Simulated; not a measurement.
# MgTe: band edges and thermopower

MgTe (space group P6₃mc, No. 186); a = 4.540 Å and c = 7.388 Å. The bands were computed in the unnamed code with PBE on 18 × 18 × 8 k-points. Transport follows from them with one relaxation time τ for all states and with bands that stay as they are when carriers are added.

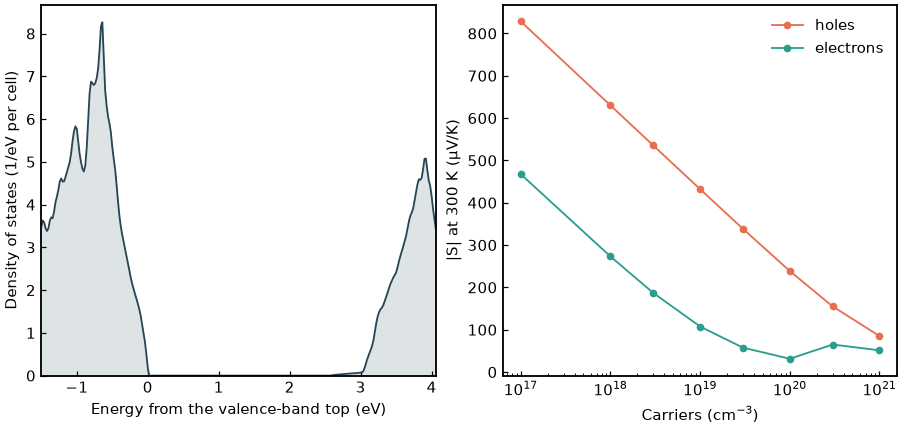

The computed gap is 2.58 eV; gaps from PBE are as a rule too small. Within 0.3 eV of the edges of the gap the cell has 0.50 states below and 0.0089 above, both spins counted. Where an edge holds more states, the same number of carriers leaves the Fermi level further out of the band, so |S| is larger for holes: 239 against 31 µV/K for electrons at 10²⁰ cm⁻³. Spin–orbit coupling is left out; it would split the bands at the edges, which can change the curves for holes most.

Wall times in the study that this comes from, which may hold more runs than are used here (unnamed code, PBE+D3(BJ), MgTe, 4 atoms, k-mesh 6×6×4, cutoff 420 eV), all on 2 threads of Intel Xeon 6975P-C (Granite Rapids), shared host:

| run | dense mesh | runs | wall time |
| --- | --- | --- | --- |
| SCF | – | 1 | 1.6 s |
| cell relaxation | – | 2 | 4 to 10 s each |
| SCF, dense-mesh levels and bands, from a saved state | 18×18×8 | 1 | 18 s |
| SCF and states at listed k-points, from a saved state | – | 3 | 3.3 to 17 s each |
